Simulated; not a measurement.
## Charge state +1 of V_K in KZnF3 (Pm-3m)

Wanted: the geometry of V_K at charge +1 in KZnF3 (Pm-3m), and the states that it brings. We take a cell of 40 host atoms with 1 K taken out.

Main program and level: unnamed code; plane-wave PAW DFT, PBEsol; relaxation and single points of a defect supercell at fixed charge in a uniform background.

### Step 1. Set-up

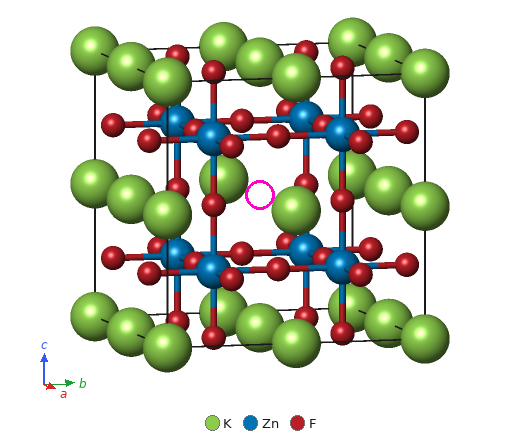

The starting structure, seen slightly off an axis (potassium green, zinc blue, fluorine red). A ring marks the centre wherever it is empty. Some periodic images of atoms are drawn too.

The cell holds 39 atoms: 7 K, 8 Zn and 24 F. Cell: a = 8.104 Å, b = 8.104 Å, c = 8.104 Å, α = 90.0°, β = 90.0°, γ = 90.0°. It derives from KZnF3 (space group Pm-3m). Nearest the centre at fractional (0.500, 0.500, 0.500): F14 at 2.87 Å, F10 at 2.87 Å, F19 at 2.87 Å, F30 at 2.87 Å, F28 at 2.87 Å, F23 at 2.87 Å, F20 at 2.87 Å, F33 at 2.87 Å. The cell carries charge +1.

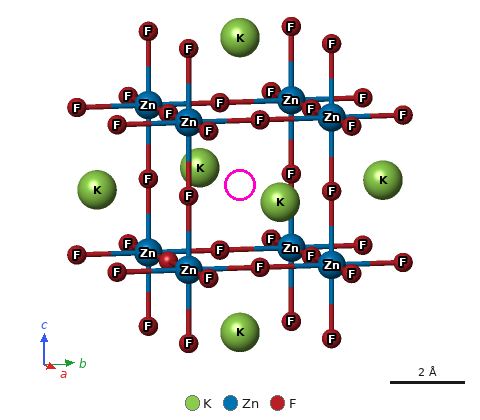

The atoms within 5 Å of the centre. A ring marks the centre wherever it is empty.

As a file:

```xyz
39
Lattice="8.1038 0.0000 0.0000 0.0000 8.1038 0.0000 0.0000 0.0000 8.1038" Properties=species:S:1:pos:R:3 pbc="T T T"
K     0.0000    0.0000    0.0000
Zn    2.0260    2.0260    2.0260
F     0.0000    2.0260    2.0260
F     2.0260    0.0000    2.0260
F     2.0260    2.0260    0.0000
K     0.0000    0.0000    4.0519
Zn    2.0260    2.0260    6.0779
F     0.0000    2.0260    6.0779
F     2.0260    0.0000    6.0779
F     2.0260    2.0260    4.0519
K     0.0000    4.0519    0.0000
Zn    2.0260    6.0779    2.0260
F     0.0000    6.0779    2.0260
F     2.0260    4.0519    2.0260
F     2.0260    6.0779    0.0000
K     0.0000    4.0519    4.0519
Zn    2.0260    6.0779    6.0779
F     0.0000    6.0779    6.0779
F     2.0260    4.0519    6.0779
F     2.0260    6.0779    4.0519
K     4.0519    0.0000    0.0000
Zn    6.0779    2.0260    2.0260
F     4.0519    2.0260    2.0260
F     6.0779    0.0000    2.0260
F     6.0779    2.0260    0.0000
K     4.0519    0.0000    4.0519
Zn    6.0779    2.0260    6.0779
F     4.0519    2.0260    6.0779
F     6.0779    0.0000    6.0779
F     6.0779    2.0260    4.0519
K     4.0519    4.0519    0.0000
Zn    6.0779    6.0779    2.0260
F     4.0519    6.0779    2.0260
F     6.0779    4.0519    2.0260
F     6.0779    6.0779    0.0000
Zn    6.0779    6.0779    6.0779
F     4.0519    6.0779    6.0779
F     6.0779    4.0519    6.0779
F     6.0779    6.0779    4.0519
```

Known beforehand: the electronic dielectric constant, 2.43, and the static one, 9.94, computed on the host (DFPT, PBEsol).

The cell's shortest repeat is 8.1 Å.

### Step 2. Relaxation, PBEsol

Each atom starts 0.05 Å or so off its site in a random direction: a symmetric start keeps its symmetry, and would miss off-centre moves and Jahn–Teller distortions. Forces are taken at the zone centre alone. The cell holds 1 electron fewer than the neutral one, with a uniform background that keeps it neutral on the whole.

A first try with fixed occupations did not converge (60 cycles in all, 16 s). This run has a Fermi–Dirac width of 0.01 eV.

The input, qp1.relax_smeared/input.yaml:

```yaml
crystal:
  lattice:
    - [4.0519145, 0.0, 0.0]
    - [0.0, 4.0519145, 0.0]
    - [0.0, 0.0, 4.0519145]
  atoms:
    - { symbol: K, position: [0.0, 0.0, 0.0] }
    - { symbol: Zn, position: [0.5, 0.5, 0.5] }
    - { symbol: F, position: [0.0, 0.5, 0.5] }
    - { symbol: F, position: [0.5, 0.0, 0.5] }
    - { symbol: F, position: [0.5, 0.5, 0.0] }
  supercell: [2, 2, 2]
  defects: [{ vacancy: 35 }]
total_charge: 1
basis:
  ecutwfc: 420
  xc_grid: 2
hamiltonian:
  xc: pbesol
kpoints:
  mp_grid: { grid: [1, 1, 1] }
scf:
  occupations: { method: fermi_dirac, width: 0.01 }
  max_iter: 60
output:
  forces: true
  charged_corrections: { epsilon: 2.43, static_epsilon: 9.94 }
relax:
  f_tol: 0.02
  max_steps: 80
  random_displacement: { amplitude: 0.05, seed: 5017 }
checkpoint:
  write: "../qp1.relax_smeared.run"
  compress: false
  write_wavefunctions: true
  write_every: 100000
```

The run is started by

```console
dft run input.yaml --threads 2 --pin off --max-ram 3768MiB --backend cpu --events-out ev --progress --plain --runs-dir out
```

Numbers of over 12 decimals in the logs are rounded to 6 here.

Log:

```text
[... repeated set-up lines and file paths are left out, and long positions are rounded to six places ...]
Engine: dft, aarch64-unknown-linux-gnu
Pseudopotentials: kind: paw
Pseudopotential: K, paw, valence charge 9, recommended cutoff 420 eV (normal), K.paw
Pseudopotential: Zn, paw, valence charge 12, recommended cutoff 420 eV (normal), Zn.paw
Pseudopotential: F, paw, valence charge 7, recommended cutoff 420 eV (normal), F.paw
Functional definition: PBEsol
  exchange = pbesol_x
  correlation = pbesol_c
Crystal: 39 atoms, lattice volume = 532.195 Å³
Basis set: ecut = 420 eV, 10395 PW (Γ), exchange–correlation on 120×120×120 points (8 copies of the dense FFT grid, shifted against one another)
Bands: 202, of which v1, the nominal top of the filled ones, is band 163 counted from 1 (162 counted from 0)
Symmetry: 1 space group operations
k-points: 1
Non-local potential: K, projectors of the file, l = 0: 3, l = 1: 2, l = 2: 2
Non-local potential: Zn, projectors of the file, l = 0: 2, l = 1: 2, l = 2: 3, l = 3: 1
Non-local potential: F, projectors of the file, l = 0: 2, l = 1: 2, l = 2: 1
PAW form: soft (Blöchl's): semilocal exchange-correlation on the pseudo side does not see the compensation charge
PAW frozen core: K, regenerated for the run's functional, and the local potential with it (the file was generated under x = pbe(κ = 0.804, μ = 0.219515), c = pbe(β = 0.066725))
PAW frozen core: Zn, regenerated for the run's functional, and the local potential with it (the file was generated under x = pbe(κ = 0.804, μ = 0.219515), c = pbe(β = 0.066725))
PAW frozen core: F, regenerated for the run's functional, and the local potential with it (the file was generated under x = pbe(κ = 0.804, μ = 0.219515), c = pbe(β = 0.066725))
PAW one-centre angular grid: K, 110 points (default); XC on 64 Gauss nodes
PAW one-centre angular grid: Zn, 590 points (default); XC on 64 Gauss nodes
PAW one-centre angular grid: F, 110 points (default); XC on 64 Gauss nodes
Initial density: superposition of atomic densities (neutral atoms scaled as one to the charged cell's electrons: chi_scale 0, normalization atom), corrected by the library's trained network
Initial wavefunctions: pseudopotential atomic-orbital guess
Functional: x = pbesol(κ = 0.804, μ = 0.123457), c = pbesol(β = 0.046)
SCF iter   1: F=—  HF=-56102.673820 eV  |F-HF|=—  |Δ(HF+E_count)|=         —  Δρ=2.72e-2  dr2=4.36e0  ethr=1.77e-3  ⟨swp⟩=6.0  Hψ=857  notcnv=0  defer=18
preconditioner: auto → LDOS  [insulator: Δε(μ)=0.074 eV  Ē_g=16.867 eV  σ=0.010 eV  W_gap=0.95  n_scr=146 (ndim 8)  ℏωp=29.1 eV  f_vac=0.088  D(μ)=9.63/eV (n_scr^D=56)  ε∞_Penn≈4.0  β→1.0]
SCF iter   2: F=—  HF=-56103.503906 eV  |F-HF|=—  |Δ(HF+E_count)|=   8.30e-1  Δρ=3.65e-2  dr2=8.11e0  ethr=1.34e-3  ⟨swp⟩=2.0  Hψ=348  notcnv=0  defer=34
SCF iter   3: F=—  HF=-56102.975409 eV  |F-HF|=—  |Δ(HF+E_count)|=   5.28e-1  Δρ=2.39e-2  dr2=3.91e0  ethr=1.34e-3  ⟨swp⟩=2.0  Hψ=198  notcnv=0  defer=34
SCF iter   4: F=—  HF=-56102.517331 eV  |F-HF|=—  |Δ(HF+E_count)|=   4.58e-1  Δρ=1.66e-2  dr2=1.51e0  ethr=1.20e-3  ⟨swp⟩=2.0  Hψ=237  notcnv=0  defer=34
SCF iter   5: F=—  HF=-56102.492395 eV  |F-HF|=—  |Δ(HF+E_count)|=   2.49e-2  Δρ=1.62e-2  dr2=1.81e0  ethr=4.63e-4  ⟨swp⟩=2.0  Hψ=169  notcnv=0  defer=34
SCF iter   6: F=—  HF=-56102.503836 eV  |F-HF|=—  |Δ(HF+E_count)|=   1.14e-2  Δρ=2.32e-2  dr2=3.57e0  ethr=4.63e-4  ⟨swp⟩=2.0  Hψ=175  notcnv=0  defer=34
SCF iter   7: F=—  HF=-56102.449500 eV  |F-HF|=—  |Δ(HF+E_count)|=   5.43e-2  Δρ=2.15e-2  dr2=3.18e0  ethr=4.63e-4  ⟨swp⟩=2.0  Hψ=237  notcnv=0  defer=34
SCF iter   8: F=—  HF=-56102.430168 eV  |F-HF|=—  |Δ(HF+E_count)|=   1.93e-2  Δρ=1.52e-2  dr2=1.59e0  ethr=4.63e-4  ⟨swp⟩=1.0  Hψ=168  notcnv=0  defer=34
SCF iter   9: F=—  HF=-56102.415372 eV  |F-HF|=—  |Δ(HF+E_count)|=   1.48e-2  Δρ=1.20e-2  dr2=9.66e-1  ethr=4.63e-4  ⟨swp⟩=1.0  Hψ=168  notcnv=0  defer=34
SCF iter  10: F=—  HF=-56102.400647 eV  |F-HF|=—  |Δ(HF+E_count)|=   1.47e-2  Δρ=9.95e-3  dr2=6.52e-1  ethr=2.96e-4  ⟨swp⟩=1.0  Hψ=168  notcnv=0  defer=34
SCF iter  11: F=—  HF=-56102.393769 eV  |F-HF|=—  |Δ(HF+E_count)|=   6.88e-3  Δρ=8.24e-3  dr2=4.17e-1  ethr=2.00e-4  ⟨swp⟩=1.0  Hψ=168  notcnv=0  defer=34
SCF iter  12: F=—  HF=-56102.393667 eV  |F-HF|=—  |Δ(HF+E_count)|=   1.02e-4  Δρ=8.36e-3  dr2=4.24e-1  ethr=1.28e-4  ⟨swp⟩=1.0  Hψ=168  notcnv=0  defer=34
SCF iter  13: F=—  HF=-56102.389991 eV  |F-HF|=—  |Δ(HF+E_count)|=   3.68e-3  Δρ=7.16e-3  dr2=3.12e-1  ethr=1.28e-4  ⟨swp⟩=1.0  Hψ=168  notcnv=0  defer=34
SCF iter  14: F=—  HF=-56102.385987 eV  |F-HF|=—  |Δ(HF+E_count)|=   4.00e-3  Δρ=4.87e-3  dr2=1.10e-1  ethr=9.56e-5  ⟨swp⟩=1.0  Hψ=168  notcnv=0  defer=34
SCF iter  15: F=—  HF=-56102.388626 eV  |F-HF|=—  |Δ(HF+E_count)|=   2.64e-3  Δρ=6.62e-3  dr2=2.52e-1  ethr=3.38e-5  ⟨swp⟩=2.0  Hψ=172  notcnv=0  defer=34
SCF iter  16: F=—  HF=-56102.391512 eV  |F-HF|=—  |Δ(HF+E_count)|=   2.89e-3  Δρ=7.76e-3  dr2=3.74e-1  ethr=3.38e-5  ⟨swp⟩=2.0  Hψ=170  notcnv=0  defer=34
SCF iter  17: F=—  HF=-56102.383596 eV  |F-HF|=—  |Δ(HF+E_count)|=   7.92e-3  Δρ=7.11e-3  dr2=3.19e-1  ethr=3.38e-5  ⟨swp⟩=2.0  Hψ=172  notcnv=0  defer=34
SCF iter  18: F=—  HF=-56102.379163 eV  |F-HF|=—  |Δ(HF+E_count)|=   4.43e-3  Δρ=3.51e-3  dr2=5.99e-2  ethr=3.38e-5  ⟨swp⟩=1.0  Hψ=233  notcnv=0  defer=34
SCF iter  19: F=—  HF=-56102.379376 eV  |F-HF|=—  |Δ(HF+E_count)|=   2.12e-4  Δρ=4.79e-3  dr2=1.49e-1  ethr=1.84e-5  ⟨swp⟩=1.0  Hψ=168  notcnv=0  defer=34  recentre
SCF iter  20: F=—  HF=-56102.378577 eV  |F-HF|=—  |Δ(HF+E_count)|=   7.98e-4  Δρ=4.03e-3  dr2=1.04e-1  ethr=1.84e-5  ⟨swp⟩=1.0  Hψ=168  notcnv=0  defer=34
SCF iter  21: F=—  HF=-56102.378914 eV  |F-HF|=—  |Δ(HF+E_count)|=   3.36e-4  Δρ=4.96e-3  dr2=1.52e-1  ethr=1.84e-5  ⟨swp⟩=2.0  Hψ=172  notcnv=0  defer=34
SCF iter  22: F=—  HF=-56102.375997 eV  |F-HF|=—  |Δ(HF+E_count)|=   2.92e-3  Δρ=2.19e-3  dr2=2.23e-2  ethr=1.84e-5  ⟨swp⟩=1.0  Hψ=168  notcnv=0  defer=34
SCF iter  23: F=—  HF=-56102.375615 eV  |F-HF|=—  |Δ(HF+E_count)|=   3.82e-4  Δρ=1.98e-3  dr2=1.87e-2  ethr=6.84e-6  ⟨swp⟩=1.0  Hψ=168  notcnv=0  defer=34
SCF iter  24: F=—  HF=-56102.376038 eV  |F-HF|=—  |Δ(HF+E_count)|=   4.24e-4  Δρ=2.33e-3  dr2=2.79e-2  ethr=5.75e-6  ⟨swp⟩=2.0  Hψ=169  notcnv=0  defer=34
SCF iter  25: F=—  HF=-56102.375752 eV  |F-HF|=—  |Δ(HF+E_count)|=   2.86e-4  Δρ=2.35e-3  dr2=3.27e-2  ethr=5.75e-6  ⟨swp⟩=1.0  Hψ=168  notcnv=0  defer=34
SCF iter  26: F=—  HF=-56102.375101 eV  |F-HF|=—  |Δ(HF+E_count)|=   6.52e-4  Δρ=1.82e-3  dr2=1.81e-2  ethr=5.75e-6  ⟨swp⟩=1.0  Hψ=168  notcnv=0  defer=34
[...]
SCF iter  12: F=—  HF=-56102.841805 eV  |F-HF|=—  |Δ(HF+E_count)|=   5.23e-8  Δρ=1.01e-5  dr2=5.15e-7  ethr=1.95e-10  ⟨swp⟩=1.0  Hψ=168  notcnv=0  defer=34
SCF iter  13: F=—  HF=-56102.841805 eV  |F-HF|=—  |Δ(HF+E_count)|=   2.49e-8  Δρ=8.58e-6  dr2=4.83e-7  ethr=1.58e-10  ⟨swp⟩=1.0  Hψ=168  notcnv=0  defer=34
SCF iter  14: F=—  HF=-56102.841805 eV  |F-HF|=—  |Δ(HF+E_count)|=   3.55e-9  Δρ=4.80e-6  dr2=1.13e-7  ethr=1.48e-10  ⟨swp⟩=1.0  Hψ=168  notcnv=0  defer=34
SCF iter  15: F=-56102.841805 eV  HF=-56102.841805 eV  |F-HF|=6.80e-8  |Δ(HF+E_count)|=   2.58e-9  Δρ=4.19e-6  dr2=7.95e-8  ethr=3.07e-11  ⟨swp⟩=2.0  Hψ=370  notcnv=0
SCF 4 converged in 15 iterations: F = -56102.841805 eV  dr2 = 7.95e-8
relax step   4: F+E_penalty+E_count = -56102.84180517 eV  Δ(F+E_penalty+E_count) = -2.422e-5 eV  max|allowed force component| = 1.522e-2 eV/Å  Δτ_max = 0.0000 Å  (15 SCF iters, accepted)
NSCF: frozen V_eff on 1 k-points
the band table was solved once a step of the walk had ended and its energy, with any forces and stress, was formed, with the checks that follow a solve (834 applications of the Hamiltonian). They found nothing against the state; [...]
SCF converged after 15 iterations
Free energy (F): -56102.841805 eV
Harris-Foulkes:  -56102.841805 eV  (|F-HF|=6.80e-8)
Internal energy: -56102.791896 eV  (E = F + TS)
E sigma→0 (E₀):  -56102.816851 eV
Entropy (-TS):   -0.049909 eV (-1.280 meV/atom)
Fermi energy:    2.957181 eV
--- Per-component energies (eV) ---
  E_band       = -1419.814143
  E_kinetic    = 7745.354472
  E_local      = -33213.069957  (includes V_loc(G=0)·N_el)
  E_nonlocal   = 6833.700134
  E_hartree    = 13101.667299
  E_xc         = -3884.880445
  E_vxc        = -3972.538165  (∫ρ·V_xc dr)
  E_paw        = -24343.831777  (= ΣΔE_a)
  E_vpaw       = -5016.646002  (= ΣTr[D̂ρ^β])
  E_aug_tail   = 0.045617  (compensation charges beyond the density's cutoff)
  E_ewald      = -22349.929899
  E_core_change = 8.152659  (= ΣΔE_core)
  E_smearing   = -0.049909  (= −TS)
  E_closure    = -0.000000  (closes the sum)
  E_deformation_potential = 12.853958  (in the stress; not in F)
  Σ components = -56102.841805   (vs F -56102.841805, Δ=0.00e0)
--- Forces (eV/Å), atoms counted from 1 ---
  atom   1  K     -0.00021059     0.00134487     0.00525710
  atom   2  Zn    -0.00135250    -0.00980993     0.00033953
  atom   3  F      0.00325555    -0.00065714    -0.00231659
  atom   4  F     -0.00034148     0.00295521     0.00353867
  atom   5  F     -0.00012213    -0.00552768    -0.00895653
  atom   6  K     -0.00511264     0.00259081    -0.00399584
  atom   7  Zn     0.00617322    -0.00108875    -0.00080045
  atom   8  F     -0.01476096     0.00350932    -0.00210843
  atom   9  F     -0.00315433     0.00691704    -0.00036416
  atom  10  F     -0.00002540    -0.00117199     0.01014460
  atom  11  K      0.00116954     0.00057688     0.00246445
  atom  12  Zn    -0.00040398     0.00715258    -0.00052146
  atom  13  F      0.00309872    -0.00097838    -0.00264237
  atom  14  F     -0.00048992    -0.00559272     0.00104785
  atom  15  F      0.00233256    -0.00047016    -0.00095481
  atom  16  K      0.00197149    -0.00104348    -0.00005816
  atom  17  Zn    -0.00195802    -0.00635009    -0.00344652
  atom  18  F      0.00402617    -0.00167770     0.00296158
  atom  19  F     -0.00474332    -0.00177711     0.00072531
  atom  20  F      0.00194195     0.00263368    -0.00158271
  atom  21  K     -0.00003434     0.00131477     0.00215961
  atom  22  Zn     0.00490644    -0.00157198     0.00596342
  atom  23  F     -0.00636769     0.00079493    -0.00357013
  atom  24  F      0.00203044    -0.00380916    -0.00043683
  atom  25  F     -0.00089665     0.00026936     0.00361406
  atom  26  K      0.00310664     0.00137996    -0.00367135
  atom  27  Zn    -0.00054647    -0.00201023    -0.00337019
  atom  28  F      0.00893294    -0.00096446    -0.00262984
  atom  29  F      0.00246646    -0.00384444     0.00031808
  atom  30  F      0.00178080    -0.00233246    -0.00387332
  atom  31  K     -0.00061717    -0.00091579     0.00026873
  atom  32  Zn    -0.00151961    -0.00197528    -0.00543317
  atom  33  F     -0.00130863    -0.00114872    -0.00027152
  atom  34  F     -0.00095838     0.00919170    -0.00089776
  atom  35  F     -0.00324144     0.00069059     0.00405975
  atom  36  Zn    -0.00010171     0.01522185    -0.00299369
  atom  37  F     -0.00238755     0.00044154     0.00367577
  atom  38  F      0.00142048    -0.00539358     0.00321379
  atom  39  F      0.00204017     0.00311491     0.00513703
  max |Σ_I F_I| component: 1.12e-5 eV/Å
--- Charged-cell corrections in eV (Makov–Payne, q = +1.000 e, ε = 9.940) ---
  F (periodic)     = -56102.841805  (uncorrected; the corrections below are reported, never added to it)
  E_corr1          = +0.253600  (monopole, q²α_M/2εL)
  F Makov-Payne    = -56102.588205  (F + E_corr1; no measured alignment; for a localised charge, not one spread in a band: unchecked)
  no potential alignment in this run, which stands beside a crystal: run the host's input off dft write-host-input, and read the two finished runs by dft place-levels (neither reads a slab, a wire or a sheet, whose cell leaves a vacuum)
--- Band table (eV) ---
  k-point 0: bands = ["-23.1188", "-23.1096", "-23.1088", "-23.1022", [... 194 left out ...] "14.7227", "14.7382", "14.7385", "14.7389"]
--- Relaxed structure (4 steps of the walk, 4 accepted, 0 SCFs on fresh bases) ---
  F+E_penalty+E_count = -56102.84180517 eV   max|allowed force component| = 1.522e-2 eV/Å
  atoms:
    - { symbol: K, position: [-0.000342, -0.000639, -0.000793] }
    - { symbol: Zn, position: [0.252299, 0.252311, 0.252099] }
    - { symbol: F, position: [-0.000510, 0.248959, 0.249086] }
    - { symbol: F, position: [0.249117, -0.000632, 0.248688] }
    - { symbol: F, position: [0.249092, 0.249376, -9.182437646015494e-5] }
    - { symbol: K, position: [-0.000138, -0.000676, 0.499653] }
    - { symbol: Zn, position: [0.252228, 0.252193, 0.746882] }
    - { symbol: F, position: [0.000239, 0.248593, 0.750157] }
    - { symbol: F, position: [0.249391, -0.000697, 0.750130] }
    - { symbol: F, position: [0.242785, 0.242579, 0.499180] }
    - { symbol: K, position: [-0.000390, 0.499422, -0.000646] }
    - { symbol: Zn, position: [0.252239, 0.746878, 0.252103] }
    - { symbol: F, position: [-0.000563, 0.750105, 0.249149] }
    - { symbol: F, position: [0.242701, 0.499763, 0.242591] }
    - { symbol: F, position: [0.248832, 0.750037, -0.000541] }
    - { symbol: K, position: [-0.000519, 0.499479, 0.499416] }
    - { symbol: Zn, position: [0.252308, 0.746909, 0.746894] }
    - { symbol: F, position: [-0.000516, 0.750137, 0.749715] }
    - { symbol: F, position: [0.242876, 0.499638, 0.756334] }
    - { symbol: F, position: [0.242709, 0.756340, 0.499499] }
    - { symbol: K, position: [0.499650, -0.000600, -0.000601] }
    - { symbol: Zn, position: [0.746995, 0.252018, 0.252090] }
    - { symbol: F, position: [0.499809, 0.242572, 0.242733] }
    - { symbol: F, position: [0.750073, -0.000392, 0.248928] }
    - { symbol: F, position: [0.750302, 0.248833, -0.000816] }
    - { symbol: K, position: [0.499480, -0.000623, 0.499679] }
    - { symbol: Zn, position: [0.746996, 0.251979, 0.746907] }
    - { symbol: F, position: [0.499247, 0.242683, 0.756656] }
    - { symbol: F, position: [0.749963, -0.000505, 0.749948] }
    - { symbol: F, position: [0.756513, 0.242623, 0.499765] }
    - { symbol: K, position: [0.499678, 0.499521, -0.000533] }
    - { symbol: Zn, position: [0.747025, 0.746821, 0.252102] }
    - { symbol: F, position: [0.499741, 0.756401, 0.242380] }
    - { symbol: F, position: [0.756576, 0.499217, 0.242478] }
    - { symbol: F, position: [0.750467, 0.749862, -0.000630] }
    - { symbol: Zn, position: [0.747010, 0.746553, 0.746773] }
    - { symbol: F, position: [0.499774, 0.756189, 0.756332] }
    - { symbol: F, position: [0.756691, 0.499290, 0.756194] }
    - { symbol: F, position: [0.756294, 0.756134, 0.499354] }
```

Run time: 58 s. Hardware: 2 threads of Arm Neoverse V2, shared host; peak memory 0.68 GiB; 1.9 min of CPU time.

(Continued in part 2 of 2.)

[Logs are printed without paths, hosts, clocks, repeated set-up lines and the standing remarks that a program may print on its own settings, such as how far it seeks lower states.]

[Hosts, paths, dates, database ids (printed as entryN), source tags and the programs' standing remarks are cut or masked in the printed files.]

[A defect's name tells the site on which it was built; relaxed atoms can leave that site.]

[For some hosts the program warned that the k-mesh of the response run may be too coarse for force constants and the static dielectric constant; such warnings are not shown here.]
